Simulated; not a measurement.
# Ca3PbO (Pm-3m): relaxation for a chemical potential

Aim: the relaxed structure and energy per atom of Ca3PbO (Pm-3m), a reference for formation energies.

Program: an electronic-structure code. Level of theory: plane-wave PAW DFT, PBEsol; relaxation of a reference phase for chemical potentials; PAW set soft_1. Results are calculated unless marked as measured.

## Step 1: The starting structure

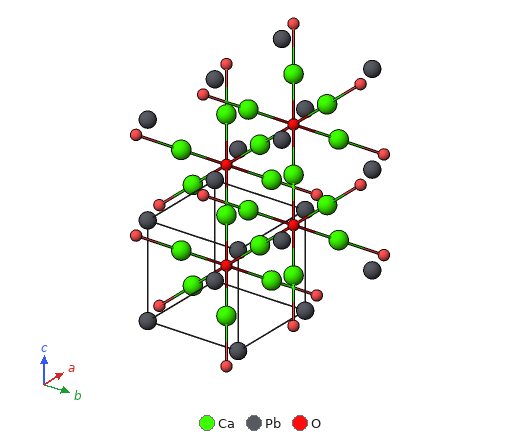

The starting structure, seen from a free direction (calcium green, lead dark grey, oxygen red). 2×1×2 cells are drawn. Some periodic images of atoms are drawn too.

## Step 2: Reference phase

Lattice and positions are set free, within the symmetry that the program keeps.

File pbesol/input.yaml:

```yaml
crystal:
  lattice:
    - [4.8459312, 0.0, 0.0]
    - [0.0, 4.8459312, 0.0]
    - [0.0, 0.0, 4.8459312]
  atoms:
    - { symbol: Ca, position: [0.5, 0.0, 0.5] }
    - { symbol: Ca, position: [0.0, 0.5, 0.5] }
    - { symbol: Ca, position: [0.5, 0.5, 0.0] }
    - { symbol: Pb, position: [0.0, 0.0, 0.0] }
    - { symbol: O, position: [0.5, 0.5, 0.5] }
basis:
  ecutwfc: 420
  xc_grid: 2
hamiltonian:
  xc: pbesol
  pseudopotentials: { kind: paw, paw: { folder: soft_1 }, xc_functional: pbe }
kpoints:
  mp_grid: { grid: [8, 8, 8] }
scf:
  occupations: { method: fermi_dirac, width: 0.05 }
  max_iter: 150
output:
  forces: true
  stress: true
relax:
  f_tol: 0.01
  max_steps: 60
  cell: {}
checkpoint:
  write: "../pbesol.run"
  compress: false
  write_wavefunctions: false
  write_every: 100000
```

The run is started by

```sh
$ dft run input.yaml --threads 4 --pin off --max-ram 7536MiB --backend cpu --events-out ev --progress --plain --runs-dir out
```

Numbers of over 12 decimals in the logs are rounded to 6 here.

Output:

```text
[... repeated set-up lines and file paths are left out, and long positions are rounded to six places ...]
Engine: dft, aarch64-unknown-linux-gnu
Pseudopotentials: kind: paw
Pseudopotential: Ca, paw, valence charge 10, recommended cutoff 420 eV (normal), soft_1/Ca.paw
Pseudopotential: Pb, paw, valence charge 14, recommended cutoff 420 eV (normal), soft_1/Pb.paw
Pseudopotential: O, paw, valence charge 6, recommended cutoff 420 eV (normal), soft_1/O.paw
Functional definition: PBEsol
  exchange = pbesol_x
  correlation = pbesol_c
Crystal: 5 atoms, lattice volume = 113.797 Å³
Basis set: ecut = 420 eV, 2205 PW (Γ), exchange–correlation on 72×72×72 points (8 copies of the dense FFT grid, shifted against one another)
Bands: 30, of which v1, the nominal top of the filled ones, is band 25 counted from 1 (24 counted from 0)
Symmetry: 48 space group operations
Space group: Pm-3m (ITA 221), of the structure as read, at distance tolerance 4.8e-5 Å
k-points: 35 of 512
Non-local potential: Ca, projectors of the file, l = 0: 3, l = 1: 2, l = 2: 2
Non-local potential: Pb, projectors of the file, l = 0: 2, l = 1: 2, l = 2: 2, l = 3: 1
Non-local potential: O, projectors of the file, l = 0: 2, l = 1: 2, l = 2: 1
PAW form: soft (Blöchl's): semilocal exchange-correlation on the pseudo side does not see the compensation charge
PAW frozen core: Ca, regenerated for the run's functional, and the local potential with it (the file was generated under x = pbe(κ = 0.804, μ = 0.219515), c = pbe(β = 0.066725))
PAW frozen core: Pb, regenerated for the run's functional, and the local potential with it (the file was generated under x = pbe(κ = 0.804, μ = 0.219515), c = pbe(β = 0.066725))
PAW frozen core: O, regenerated for the run's functional, and the local potential with it (the file was generated under x = pbe(κ = 0.804, μ = 0.219515), c = pbe(β = 0.066725))
PAW one-centre angular grid: Ca, 110 points (default); XC on 64 Gauss nodes
PAW one-centre angular grid: Pb, 590 points (default); XC on 64 Gauss nodes
PAW one-centre angular grid: O, 110 points (default); XC on 64 Gauss nodes
Initial density: superposition of atomic densities (chi_scale 0.1, normalization cell, long waves kept (reshape's long-wave potential 0.00 eV rms))
Initial wavefunctions: pseudopotential atomic-orbital guess
Functional: x = pbesol(κ = 0.804, μ = 0.123457), c = pbesol(β = 0.046)
SCF iter   1: F=—  HF=-17708.355637 eV  |F-HF|=—  |Δ(HF+E_count)|=         —  Δρ=1.11e-1  dr2=1.64e1  ethr=3.10e-3  ⟨swp⟩=9.9  Hψ=5643  notcnv=0
preconditioner: auto → Resta (q_TF=auto, 2.379 Å⁻¹)  ε∞=4.7  [insulator: Δε(μ)=0.168 eV  Ē_g=9.205 eV  σ=0.050 eV  W_gap=0.56  n_scr=26 (ndim 8)  ℏωp=17.7 eV  f_vac=0.000  D(μ)=0.49/eV (n_scr^D=0)  ε∞_Penn≈4.7]
SCF iter   2: F=—  HF=-17705.365817 eV  |F-HF|=—  |Δ(HF+E_count)|=    2.99e0  Δρ=5.92e-2  dr2=3.22e0  ethr=3.10e-3  ⟨swp⟩=4.1  Hψ=3093  notcnv=0  defer=2
SCF iter   3: F=—  HF=-17704.821889 eV  |F-HF|=—  |Δ(HF+E_count)|=   5.44e-1  Δρ=1.62e-2  dr2=3.58e-1  ethr=3.10e-3  ⟨swp⟩=2.7  Hψ=1988  notcnv=0  defer=1
SCF iter   4: F=—  HF=-17704.796411 eV  |F-HF|=—  |Δ(HF+E_count)|=   2.55e-2  Δρ=5.62e-3  dr2=2.99e-2  ethr=7.16e-4  ⟨swp⟩=2.9  Hψ=2020  notcnv=0  defer=2
SCF iter   5: F=—  HF=-17704.799600 eV  |F-HF|=—  |Δ(HF+E_count)|=   3.19e-3  Δρ=1.30e-3  dr2=2.75e-3  ethr=5.98e-5  ⟨swp⟩=2.0  Hψ=1676  notcnv=0  defer=2
SCF iter   6: F=—  HF=-17704.799451 eV  |F-HF|=—  |Δ(HF+E_count)|=   1.48e-4  Δρ=3.27e-4  dr2=3.48e-4  ethr=5.49e-6  ⟨swp⟩=2.0  Hψ=1299  notcnv=0  defer=2
SCF iter   7: F=—  HF=-17704.799404 eV  |F-HF|=—  |Δ(HF+E_count)|=   4.70e-5  Δρ=9.84e-5  dr2=2.86e-5  ethr=6.95e-7  ⟨swp⟩=2.0  Hψ=1425  notcnv=0  defer=2
SCF iter   8: F=—  HF=-17704.799480 eV  |F-HF|=—  |Δ(HF+E_count)|=   7.58e-5  Δρ=6.39e-5  dr2=1.20e-5  ethr=5.72e-8  ⟨swp⟩=2.3  Hψ=1613  notcnv=0  defer=2
SCF iter   9: F=—  HF=-17704.799477 eV  |F-HF|=—  |Δ(HF+E_count)|=   3.42e-6  Δρ=1.92e-5  dr2=1.01e-6  ethr=2.40e-8  ⟨swp⟩=2.0  Hψ=1220  notcnv=0  defer=2
SCF iter  10: F=-17704.799476 eV  HF=-17704.799476 eV  |F-HF|=4.29e-9  |Δ(HF+E_count)|=   2.77e-7  Δρ=2.70e-6  dr2=8.63e-9  ethr=2.00e-10  ⟨swp⟩=3.1  Hψ=4235  notcnv=0
SCF 1 converged in 10 iterations: F = -17704.799476 eV  dr2 = 8.63e-9
  greatest PAW one-centre occupation: 0.995 electrons in one spin orbital (limit 2), on the Ca atom at site 1 (counted from 0), in its partial waves of l = 0
relax step   1: F+E_penalty+E_count = -17704.79947639 eV  Δ(F+E_penalty+E_count) = +0.000e0 eV  max|allowed force component| = 2.885e-29 eV/Å  Δτ_max = 0.0000 Å  P = -1.556 GPa  Ω = 113.797 Å³  (10 SCF iters, dr2 threshold 1.00e-7 eV, accepted)
[... the SCF cycles and remarks between the steps are left out from here to the last step ...]
relax step   2: F+E_penalty+E_count = -17704.81567446 eV  Δ(F+E_penalty+E_count) = -1.620e-2 eV  max|allowed force component| = 2.672e-29 eV/Å  Δτ_max = 0.0000 Å  P = +0.554 GPa  Ω = 109.532 Å³  energy of the carried Pulay correction = +1.911e-3 eV  (6 SCF iters, dr2 threshold 5.00e-7 eV, accepted)
relax step   3: F+E_penalty+E_count = -17704.81695687 eV  Δ(F+E_penalty+E_count) = -1.282e-3 eV  max|allowed force component| = 3.902e-29 eV/Å  Δτ_max = 0.0000 Å  P = -0.025 GPa  Ω = 110.620 Å³  energy of the carried Pulay correction = +1.417e-3 eV  (5 SCF iters, dr2 threshold 5.00e-7 eV, accepted)
Initial wavefunctions: pseudopotential atomic-orbital guess (no wavefunctions were taken with the density)
iter 1 solved again at ethr=3.77e-7 eV; its pass at ethr=3.10e-3 eV (dr2=1.89e-4 eV) is discarded
SCF iter   1: F=—  HF=-17704.815706 eV  |F-HF|=—  |Δ(HF+E_count)|=         —  Δρ=8.04e-5  dr2=1.33e-6  ethr=3.77e-7  ⟨swp⟩=3.0  Hψ=8056  notcnv=0
SCF iter   2: F=—  HF=-17704.815765 eV  |F-HF|=—  |Δ(HF+E_count)|=   5.87e-5  Δρ=3.79e-5  dr2=4.61e-7  ethr=2.67e-9  ⟨swp⟩=2.0  Hψ=1924  notcnv=0
SCF iter   3: F=—  HF=-17704.815765 eV  |F-HF|=—  |Δ(HF+E_count)|=   2.65e-7  Δρ=1.95e-5  dr2=9.45e-8  ethr=9.22e-10  ⟨swp⟩=2.0  Hψ=1423  notcnv=0
SCF iter   4: F=—  HF=-17704.815765 eV  |F-HF|=—  |Δ(HF+E_count)|=   8.14e-8  Δρ=1.64e-6  dr2=1.78e-9  ethr=1.89e-10  ⟨swp⟩=2.0  Hψ=1477  notcnv=0
SCF iter   5: F=—  HF=-17704.815765 eV  |F-HF|=—  |Δ(HF+E_count)|=  9.42e-10  Δρ=5.20e-7  dr2=2.94e-10  ethr=3.55e-12  ⟨swp⟩=2.3  Hψ=1488  notcnv=0
SCF iter   6: F=-17704.815765 eV  HF=-17704.815765 eV  |F-HF|=7.28e-12  |Δ(HF+E_count)|=  5.82e-11  Δρ=1.07e-7  dr2=4.51e-12  ethr=1.00e-12  ⟨swp⟩=5.0  Hψ=3679  notcnv=0
SCF 4 converged in 6 iterations: F = -17704.815765 eV  dr2 = 4.51e-12
relax step   4: F+E_penalty+E_count = -17704.81576515 eV  Δ(F+E_penalty+E_count) = +1.192e-3 eV  max|allowed force component| = 3.155e-29 eV/Å  Δτ_max = 0.0000 Å  P = -0.046 GPa  Ω = 110.620 Å³  stress off target by 4.63e-2 GPa  SCF on the basis re-selected at this cell (its energy is not comparable with the rows above)  (6 SCF iters)
basis re-selected at this cell: Δ(F+E_penalty+E_count) = +1.192e-3 eV, ΔP = -0.021 GPa vs the last step (what re-selecting the basis moved, of the pressure what is left beyond the Pulay correction that the steps carried, after the strain that the cell walked [...]
SCF converged after 6 iterations
Free energy (F): -17704.815765 eV
Harris-Foulkes:  -17704.815765 eV  (|F-HF|=7.28e-12)
Internal energy: -17704.814500 eV  (E = F + TS)
E sigma→0 (E₀):  -17704.815133 eV
Entropy (-TS):   -0.001265 eV (-0.253 meV/atom)
Fermi energy:    10.037012 eV
--- Per-component energies (eV) ---
  E_band       = -402.301610
  E_kinetic    = 1231.300875
  E_local      = -3382.323811  (includes V_loc(G=0)·N_el)
  E_nonlocal   = 633.716174
  E_hartree    = 1179.993605
  E_xc         = -656.130275
  E_vxc        = -705.386826  (∫ρ·V_xc dr)
  E_paw        = -12935.932573  (= ΣΔE_a)
  E_vpaw       = -539.595983  (= ΣTr[D̂ρ^β])
  E_aug_tail   = 0.000748  (compensation charges beyond the density's cutoff)
  E_ewald      = -3775.893085
  E_core_change = 0.453842  (= ΣΔE_core)
  E_smearing   = -0.001265  (= −TS)
  E_closure    = -0.000000  (closes the sum)
  Σ components = -17704.815765   (vs F -17704.815765, Δ=0.00e0)
--- Forces (eV/Å), atoms counted from 1 ---
  atom   1  Ca     0.00000000     0.00000000     0.00000000
  atom   2  Ca     0.00000000    -0.00000000     0.00000000
  atom   3  Ca     0.00000000    -0.00000000    -0.00000000
  atom   4  Pb     0.00000000     0.00000000    -0.00000000
  atom   5  O     -0.00000000     0.00000000    -0.00000000
  max |Σ_I F_I| component: 5.26e-29 eV/Å
--- Stress (GPa, compression-positive) ---
       -0.046259      -0.000000      -0.000000
       -0.000000      -0.046259      -0.000000
       -0.000000      -0.000000      -0.046259
  P = ⅓ Tr σ = -0.0463 GPa (-0.463 kbar)
--- Relaxed structure (3 steps of the walk, 3 accepted, 1 SCFs on fresh bases) ---
  F+E_penalty+E_count = -17704.81576515 eV   max|allowed force component| = 3.155e-29 eV/Å   (the final SCF, on the basis selected at the relaxed cell)
  cell:  # Å, volume = 110.6197 Å³
    - [4.800401, 0, 0]
    - [0, 4.800401, 0]
    - [0, 0, 4.800401]
  atoms:
    - { symbol: Ca, position: [0.500000, 0, 0.500000] }
    - { symbol: Ca, position: [0, 0.500000, 0.500000] }
    - { symbol: Ca, position: [0.500000, 0.500000, 0] }
    - { symbol: Pb, position: [0, 0, 0] }
    - { symbol: O, position: [0.500000, 0.500000, 0.500000] }
```

Run time: 6.6 s. Hardware: 4 threads of Arm Neoverse V2, shared host; peak memory 0.47 GiB.

Step by step:

```tsv
step	energy less that of the first step (eV)	largest force component (eV/Å)	pressure (GPa)	volume (Å³)
1	0.0000	0.0000	-1.56	113.80
2	-0.0162	0.0000	0.55	109.53
3	-0.0175	0.0000	-0.03	110.62
4*	-0.0163	0.0000	-0.05	110.62
```

Relaxation steps marked * repeat the geometry before them on a plane-wave basis chosen anew for their cell, so energy and pressure can jump there.

The run keeps the 48 symmetry operations that it works with, so distortions that break them were not tested.

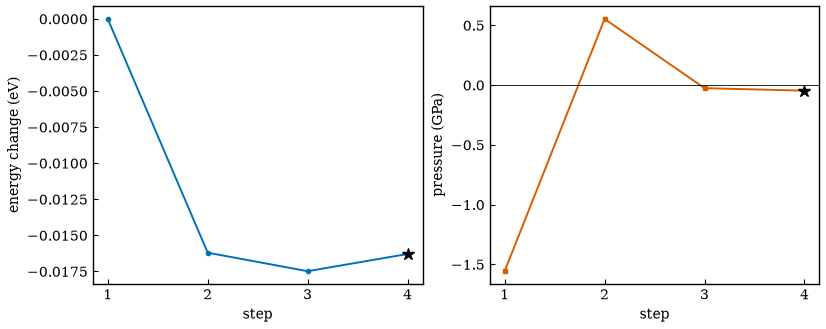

Energy and pressure along the relaxation. Stars mark steps on a basis chosen anew.

```tsv
conventional cell, symmetrised	before	after	change
a (Å)	4.846	4.800	-0.9 %
b (Å)	4.846	4.800	-0.9 %
c (Å)	4.846	4.800	-0.9 %
volume (Å³/atom)	22.76	22.12	-2.8 %
```

Final coordinates:

```xyz
5
Lattice="4.8004 0.0000 0.0000 0.0000 4.8004 0.0000 0.0000 0.0000 4.8004" Properties=species:S:1:pos:R:3 pbc="T T T"
Ca    2.4002    0.0000    2.4002
Ca    0.0000    2.4002    2.4002
Ca    2.4002    2.4002    0.0000
Pb    0.0000    0.0000    0.0000
O     2.4002    2.4002    2.4002
```

This step gave:

| Item | Value |
| --- | --- |
| energy per atom on the program's zero | -3540.9630 eV |

The relaxation ends with a pressure of -0.05 GPa.

## Step 3: Outcome

- formation energy from Ca (fcc), Pb (fcc) and O (O2 molecule): -1.633 eV/atom
- volume per atom, start and end: 22.76 and 22.12 Å³
- cell vectors at the end, lengths: 4.800, 4.800, 4.800 Å

In words: The cell shrank by 2.8 % in volume. The energy per atom is on the program's own zero and has a meaning only in differences between runs alike.

[Logs are printed without paths, hosts, clocks, repeated set-up lines and the standing remarks that a program may print on its own settings, such as how far it seeks lower states.]

[Elemental Th, Pa, Ac and Ra were run at their measured lattice, without relaxation.]

[Hosts, paths, dates, database ids (printed as entryN), source tags and the programs' standing remarks are cut or masked in the printed files.]
